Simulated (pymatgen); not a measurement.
# X-ray and neutron powder patterns of ZnNi₃C

ZnNi₃C, cubic, space group Pm3̄m (No. 221); a = 3.766 Å (computed by DFT). The two patterns below are simulations from the same structure, for Cu Kα₁ radiation (1.5406 Å) and neutrons of 1.622 Å (without magnetic scattering). The axis d doesn’t depend on the wavelength, so lines of the same planes stand at the same place.

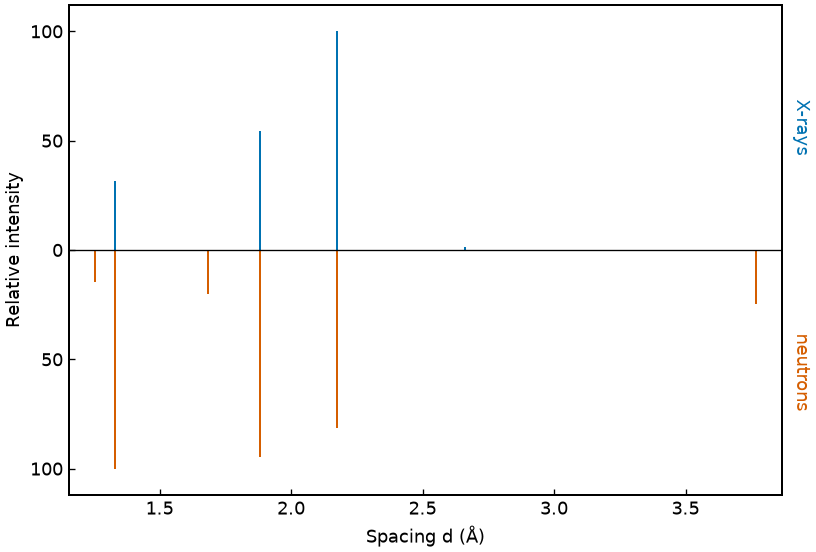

In the range that both cover, (111) (d = 2.174 Å) is the strongest line with X-rays and (220) (d = 1.332 Å) with neutrons. (220) goes from 32 % with X-rays to 100 % with neutrons. X-rays scatter from electrons, so Zn with 30 of them outweighs C with 6, and the atoms' scattering falls off towards small d. Neutrons scatter from nuclei, without such a fall-off, and with scattering lengths that have nothing to do with the number of electrons: 5.7 fm for Zn, 10.3 fm for Ni and 6.6 fm for C. The X-ray pattern was computed with the atoms at rest, the neutron pattern with B factors of 0.5 to 0.9 Å². Both patterns are scaled to their strongest line in the range shown; lines under about 1 % are missing. The run says nothing on whether this crystal structure is the stable one.

Run times and hardware (pymatgen, ZnNi3C), all on 1 thread of Arm Neoverse V2, shared host:

| run | wall time |
| --- | --- |
| X-ray powder pattern | 1.5 s |
| neutron powder pattern | 1.3 s |
